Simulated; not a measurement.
# ZnH₂O₂: electron bands

A single layer of ZnH₂O₂ with a hexagonal cell, 4.0 Å from its lowest to its highest nuclei; a = 3.236 Å in the plane. The plot shows bands taken from a PBE calculation by the program (a plane-wave cutoff of 420 eV and 9 × 9 × 1 k-points). Zero is the top of the valence band.

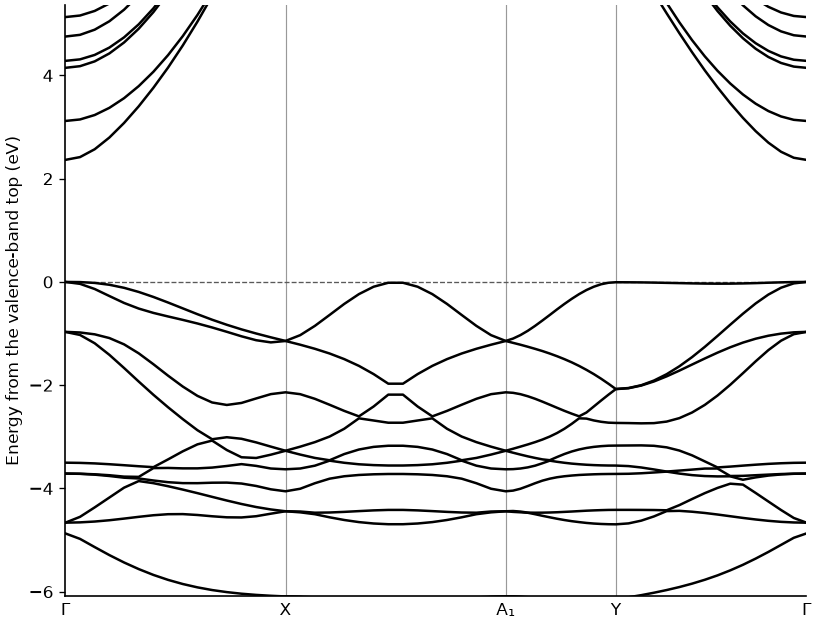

Both band edges lie at Γ on this path. The gap is 2.36 eV and direct on this path, to within 0.01 eV. Another maximum, at Y, lies only 6 meV lower. The uppermost set of filled bands, nine in number, spans 4.7 eV on these lines. PBE as a rule gives too small a gap, so the measured one is probably larger.

The run (SCF and bands, PBE, ZnH2O2, 5 atoms, k-mesh 9×9×1, cutoff 420 eV) took 7.8 s on 4 threads of Intel Xeon Platinum 8488C (Sapphire Rapids), shared host.
